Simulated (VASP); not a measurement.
## Run report: TaN, single-point calculation at one volume of an equation of state

System: TaN (Fm-3m, 2 atoms in the cell).
Method: Kohn-Sham DFT of a periodic cell, PBE, VASP PAW PBE potentials, recommended, no spin polarisation (VASP 6.6.1).

The structure derives from a Materials Project entry. Its volume is 0.97 times that of the source entry. It belongs to a series of runs on one base structure; here: grid = ENCUT=460 k=8x8x8 ISMEAR=0 SIGMA=0.5 PREC=Accurate EDIFF=1e-07 LREAL=False ADDGRID=False LASPH=True; volume scaled by 0.97.

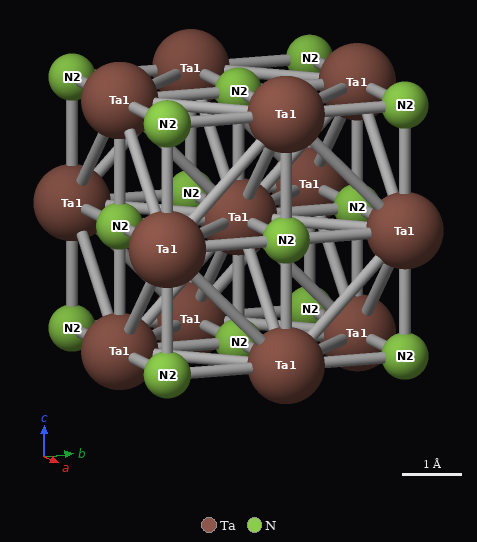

*The structure (ball-and-stick view of the cell 4 times as large as that of the calculation, set on its symmetry axes, seen slightly off an axis; atoms are numbered from 1 in the order of the input).*

**INCAR**
```
  PREC = Accurate
  ENCUT = 460
  EDIFF = 1E-7
  ISMEAR = 0
  SIGMA = 0.5
  LREAL = F
  LASPH = T
  NELM = 100
  ALGO = Normal
  ISIF = 2
  LWAVE = F
  LCHARG = F
  GGA = PE
  ADDGRID = F
```

**KPOINTS**
```
Automatic mesh
0
Gamma
  8 8 8
```

**POSCAR**
```
TaN
1.0
    0.0000000000      2.1889848768      2.1889848768
    2.1889848768      0.0000000000      2.1889848768
    2.1889848768      2.1889848768      0.0000000000
Ta N
1 1
Direct
    0.5000000000      0.5000000000      0.5000000000
    0.0000000000      0.0000000000      0.0000000000
```

Run as:
```bash
cat potpaw_PBE.64/Ta_pv/POTCAR potpaw_PBE.64/N/POTCAR > POTCAR
mpirun -np 1 vasp_std > vasp.out
```

**OSZICAR**
```
N       E                     dE             d eps       ncg     rms          rms(c)
DAV:   1     0.790109098725E+02    0.79011E+02   -0.87316E+03   700   0.129E+03
DAV:   2    -0.213394223010E+02   -0.10035E+03   -0.95199E+02   804   0.310E+02
DAV:   3    -0.248140481767E+02   -0.34746E+01   -0.33498E+01   884   0.516E+01
DAV:   4    -0.248569126019E+02   -0.42864E-01   -0.42631E-01   756   0.535E+00
DAV:   5    -0.248575307148E+02   -0.61811E-03   -0.61795E-03   908   0.490E-01    0.249E+01
DAV:   6    -0.219603017036E+02    0.28972E+01   -0.12348E+01   796   0.325E+01    0.107E+01
DAV:   7    -0.218758264986E+02    0.84475E-01   -0.42779E-01   764   0.625E+00    0.708E+00
DAV:   8    -0.218493272768E+02    0.26499E-01   -0.12414E-01   824   0.341E+00    0.112E+00
DAV:   9    -0.218448555521E+02    0.44717E-02   -0.17547E-02   780   0.106E+00    0.224E-01
DAV:  10    -0.218448519775E+02    0.35746E-05   -0.11726E-03   796   0.392E-01    0.111E-01
DAV:  11    -0.218447703092E+02    0.81668E-04   -0.22299E-04   792   0.127E-01    0.170E-02
DAV:  12    -0.218447704422E+02   -0.13302E-06   -0.96307E-06   748   0.302E-02    0.484E-03
DAV:  13    -0.218452130779E+02   -0.44264E-03   -0.29844E-07   676   0.367E-03    0.609E-03
DAV:  14    -0.218452178567E+02   -0.47788E-05   -0.47851E-05   372   0.173E-03    0.610E-03
DAV:  15    -0.218452178890E+02   -0.32315E-07   -0.32957E-07   376   0.112E-03
   1 F= -.21845218E+02 E0= -.21784654E+02  d E =-.121127E+00
```

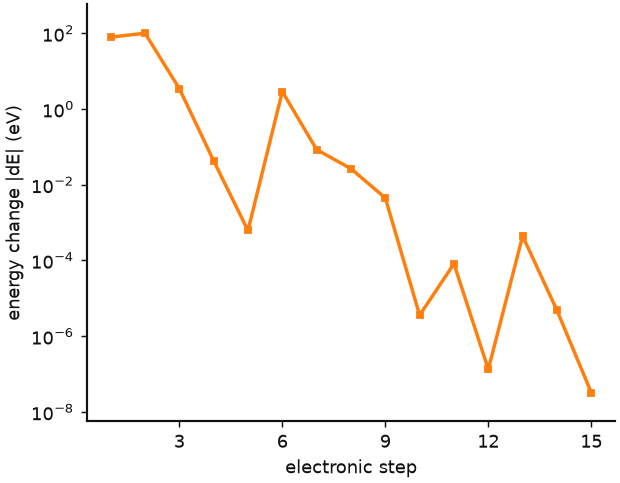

*Convergence of the self-consistent field: energy change |dE| against the electronic step.*

It takes 15 electronic steps. The density is held fixed in the first few steps, and dE rises again when its update begins.

**Parts of OUTCAR**
```
PREC = Accurate
   ENCUT = 460
   EDIFF = 1E-7
   ISMEAR = 0
   LREAL = F
   LASPH = T
   NELM = 100
   ISIF = 2
   GGA = PE

 Found     29 irreducible k-points:

 Following reciprocal coordinates:
            Coordinates               Weight
  0.000000  0.000000  0.000000      1.000000
  0.125000  0.000000  0.000000      8.000000
  0.250000  0.000000  0.000000      8.000000
  0.375000  0.000000  0.000000      8.000000
  0.500000  0.000000  0.000000      4.000000
  0.125000  0.125000  0.000000      6.000000
   k-points           NKPTS =     29   k-points in BZ     NKDIM =     29   number of bands    NBANDS=     12
   number of dos      NEDOS =    301   number of ions     NIONS =      2
   total plane-waves  NPLWV =  13824
   dimension x,y,z NGX =    24 NGY =   24 NGZ =   24
   dimension x,y,z NGXF=    48 NGYF=   48 NGZF=   48
   ions per type =               1   1
   NGX,Y,Z   is equivalent  to a cutoff of  12.89, 12.89, 12.89 a.u.
   NGXF,Y,Z  is equivalent  to a cutoff of  25.78, 25.78, 25.78 a.u.
 SYSTEM =  unknown system
   PREC   = accura    normal or accurate (medium, high low for compatibility)
   ISTART =      0    job   : 0-new  1-cont  2-samecut
   ICHARG =      2    charge: 1-file 2-atom 10-const
   ISPIN  =      1    spin polarized calculation?
   LNONCOLLINEAR =      F non collinear calculations
   LSORBIT =      F    spin-orbit coupling
   LASPH  =      T    aspherical Exc in radial PAW
   ENCUT  =  460.0 eV  33.81 Ry    5.81 a.u.   5.41  5.41  5.41*2*pi/ulx,y,z
   NELM   =    100;   NELMIN=  2; NELMDL= -5     # of ELM steps
   EDIFF  = 0.1E-06   stopping-criterion for ELM
   LREAL  =      F    real-space projection
   EDIFFG = 0.1E-05   stopping-criterion for IOM
   NSW    =      0    number of steps for IOM
   IBRION =     -1    ionic relax: 0-MD 1-quasi-New 2-CG
   NFREE  =      0    steps in history (QN), initial steepest desc. (CG)
   ISIF   =      2    stress and relaxation
   ISYM   =      2    0-nonsym 1-usesym 2-fastsym
   POTIM  = 0.5000    time-step for ionic-motion
   TEBEG  =    0.0;   TEEND  =   0.0 temperature during run
   PSTRESS=    0.0 pullay stress
   NELECT =      16.0000    total number of electrons
   NUPDOWN=      -1.0000    fix difference up-down
   EMIN   =  10.00;   EMAX   =-10.00  energy-range for DOS
   EFERMI =   0.00;   METHOD = LEGACY
   ISMEAR =     0;   SIGMA  =   0.50  broadening in eV -4-tet -1-fermi 0-gaus
   EFERMI_NEDOS =   21; number of points for ismear=-14 and -15
   IALGO  =     38    algorithm
   IMIX   =      4    mixing-type and parameters
     AMIX     =   0.40;   BMIX     =  1.00
     AMIX_MAG =   1.60;   BMIX_MAG =  1.00
  volume/ion in A,a.u.               =      10.49        70.78
  Fermi-wavevector in a.u.,A,eV,Ry     =   1.495761  2.826578 30.440308  2.237300
  Thomas-Fermi vector in A             =   2.607864
   LORBIT       =      0    0 simple, 1 ext, 2 COOP (PROOUT), +10 PAW based schemes
   GGA     = PE    functional components
   LHFCALC =     F    Hartree Fock is set to
   AEXX    =    0.0000 exact exchange contribution
   IVDW    =     0    specifies the selected vdW correction
   LEPSILON=     F    determine dielectric tensor
   LRPA    =     F    only Hartree local field effects (RPA)
 non-spin polarized calculation
 Gauss-broadening in eV      SIGMA  =   0.50
  energy-cutoff  :      460.00
  volume of cell :       20.98
 maximum number of plane-waves:       489
 NGX is ok and might be reduce to    24
   NGX = 11   NGY = 11   NGZ = 11

 number of electron      16.0000001 magnetization

 Free energy of the ion-electron system (eV)
  ---------------------------------------------------
  ext. energy  EPLUGINS =         0.00000000
  ---------------------------------------------------
  free energy    TOTEN  =       -21.84521789 eV

  energy without entropy =      -21.72409066  energy(sigma->0) =      -21.78465427

 E-fermi :   9.7219     XC(G=0): -13.5112     alpha+bet :-15.5603

 val. band max:        9.6870091966   @ k =  -0.2500   0.3750   0.1250
 cond. band min:       9.7792408406   @ k =   0.0000   0.0000   0.0000
 fundamental gap:      0.0922316440
 Fermi energy:         9.7219316476

 k-point     1 :       0.0000    0.0000    0.0000
  band No.  band energies     occupation
      1     -26.0285      2.00000
      2     -26.0285      2.00000
      3     -26.0285      2.00000
      4      -9.2792      2.00000
      5       5.8322      2.00000
      6       5.8322      2.00000
      7       5.8322      2.00000
      8       7.5657      2.00000
      9       7.5657      2.00000
     10       7.5657      2.00000
     11       9.7792      0.87123
     12       9.7792      0.87123

 k-point     2 :       0.1250    0.0000    0.0000
  band No.  band energies     occupation
      1     -26.1699      2.00000
      2     -26.0413      2.00000
      3     -26.0413      2.00000
      4      -8.8994      2.00000
      5       4.2707      2.00000
      6       4.7696      2.00000
      7       4.7696      2.00000
      8       8.1001      2.00000
      9       8.1001      2.00000
     10       8.1372      1.99999
     11      11.1463      0.00006
     12      11.1463      0.00006

 k-point     3 :       0.2500    0.0000    0.0000
  band No.  band energies     occupation
      1     -26.4962      2.00000
      2     -26.0720      2.00000
      3     -26.0720      2.00000
      4      -7.9202      2.00000
      5       1.9554      2.00000
      6       3.3251      2.00000
      7       3.3251      2.00000
      8       8.9261      1.97560
      9       9.3123      1.75344
     10       9.3123      1.75344
     11      13.6948      0.00000
     12      13.6948      0.00000

 k-point     4 :       0.3750    0.0000    0.0000
  band No.  band energies     occupation
      1     -26.8035      2.00000
      2     -26.1023      2.00000
      3     -26.1023      2.00000
      4      -6.7677      2.00000
      5       0.0403      2.00000
      6       2.3559      2.00000
      7       2.3559      2.00000
      8      10.3121      0.09508
      9      10.8390      0.00158
     10      10.8390      0.00158
     11      14.6978      0.00000
     12      16.1464      0.00000

 k-point     5 :       0.5000    0.0000    0.0000
  band No.  band energies     occupation
      1     -26.9260      2.00000
      2     -26.1148      2.00000
      3     -26.1148      2.00000
      4      -6.1763      2.00000
      5      -0.7885      2.00000
      6       2.0218      2.00000
      7       2.0218      2.00000
      8      11.6575      0.00000
      9      11.6575      0.00000
     10      11.7454      0.00000
     11      13.5703      0.00000
     12      17.3886      0.00000

 k-point     6 :       0.1250    0.1250    0.0000
  band No.  band energies     occupation
      1     -26.1611      2.00000
      2     -26.0726      2.00000
      3     -26.0726      2.00000
      4      -8.8049      2.00000
      5       3.4132      2.00000
      6       5.1506      2.00000
      7       5.1506      2.00000
      8       6.8545      2.00000
      9       9.0380      1.94695
     10       9.0380      1.94695
     11      10.0396      0.36898
     12      11.0781      0.00013

 [... further k-points ...]

------------------------ aborting loop because EDIFF is reached ----------------------------------------

  FORCE on cell =-STRESS in cart. coord.  units (eV):
  Direction    XX          YY          ZZ          XY          YZ          ZX
  --------------------------------------------------------------------------------------
  -------------------------------------------------------------------------------------
  Total        1.3764108      1.3764108      1.3764108      0.0000000      0.0000000      0.0000000
  in kB      105.1236369    105.1236369    105.1236369      0.0000000      0.0000000      0.0000000
  external PRESSURE =     105.1236369 kB  Pullay stress =       0.0000000 kB

 VOLUME and BASIS-vectors are now :
 -----------------------------------------------------------------------------
  energy-cutoff  :      460.00
  volume of cell :       20.98
      direct lattice vectors                 reciprocal lattice vectors
     0.000000000  2.188984877  2.188984877    -0.228416379  0.228416379  0.228416379
     2.188984877  0.000000000  2.188984877     0.228416379 -0.228416379  0.228416379
     2.188984877  2.188984877  0.000000000     0.228416379  0.228416379 -0.228416379

 POSITION                                       TOTAL-FORCE (eV/Angst)
 -----------------------------------------------------------------------------------
      2.18898      2.18898      2.18898         0.000000     -0.000000     -0.000000
      0.00000      0.00000      0.00000        -0.000000      0.000000      0.000000
 -----------------------------------------------------------------------------------
    total drift:                                0.000000     -0.000000     -0.000000

  FREE ENERGIE OF THE ION-ELECTRON SYSTEM (eV)
  ---------------------------------------------------
  free  energy   TOTEN  =       -21.8452178890 eV

  energy  without entropy=      -21.7240906599  energy(sigma->0) =      -21.78465427
```

**CONTCAR**
```
TaN
   1.00000000000000
     0.0000000000000000    2.1889848768000002    2.1889848768000002
     2.1889848768000002    0.0000000000000000    2.1889848768000002
     2.1889848768000002    2.1889848768000002    0.0000000000000000
  Ta              N
     1     1
Direct
     0.5000000000000000    0.5000000000000000    0.5000000000000000
     0.0000000000000000    0.0000000000000000    0.0000000000000000

  0.00000000E+00  0.00000000E+00  0.00000000E+00
  0.00000000E+00  0.00000000E+00  0.00000000E+00
```

**Key numbers**

| quantity | value |
| --- | --- |
| outcome | converged |
| space group (tolerance 0.01 Å) | Fm-3m (225) |
| electrons treated | 16 |
| free energy | −21.8452 eV |
| Fermi energy | 9.722 eV |
| gap on the k-point mesh | none (metallic) |
| pressure | 10.51 GPa |
| largest force (length of the vector) | under 0.001 eV/Å |
| hardware | 1 thread of Intel Xeon (Sapphire Rapids), 176 GiB of memory available, shared host |
| wall time | 5.3 s |
| peak memory | 0.14 GiB |

**Remarks**

Settings chosen away from the usual ones: grid = ENCUT=460 k=8x8x8 ISMEAR=0 SIGMA=0.5 PREC=Accurate EDIFF=1e-07 LREAL=False ADDGRID=False LASPH=True; volume scaled by 0.97. The settings depart from the standard set-up of this series, which can bear on the numbers. Spin–orbit coupling is left out, which matters for Ta.
